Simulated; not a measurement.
# Te on the Br site in Li₆MgBr₈: how the atoms around it move

Te on the Br site in Li₆MgBr₈, a crystal with space group Fm3̄m: neutral, in a supercell of 60 atoms whose total spin moment was set to 1 μB. The atoms were relaxed with PBEsol.

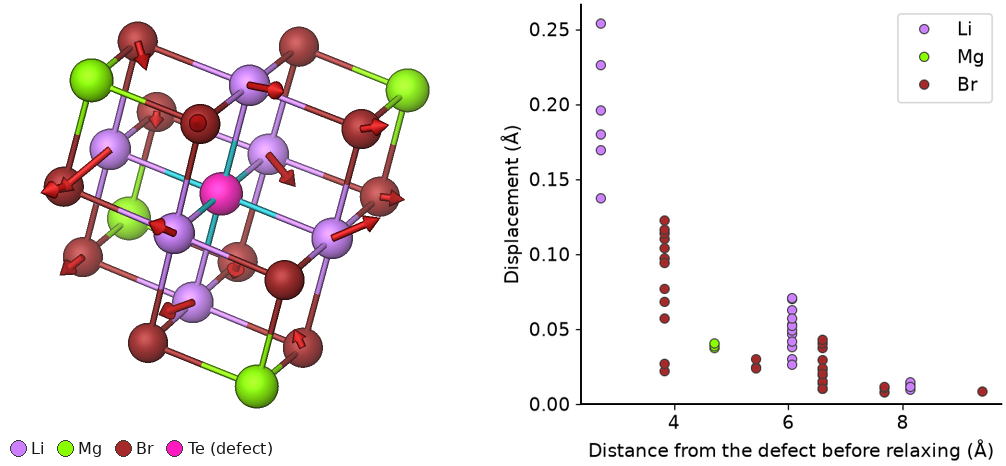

Left: the surroundings of the defect before relaxing, with arrows 6 times as long as the displacements. Right: how far each other atom moves.

The nearest neighbours of the Te atom are six Li. Their distance from it grows from 2.71 to 2.82 Å on average. Most of their motion is sideways. The largest displacement of another atom is 0.25 Å; beyond 5.4 Å, half the shortest distance between a defect and its periodic image, no atom moves by more than 0.08 Å.

Run time: 2.9 min on 4 threads of Arm Neoverse V2, shared host (relaxation of atoms, PBEsol, spin-polarised, Li24Mg4TeBr31, 60 atoms, k-mesh 1×1×1, cutoff 420 eV).
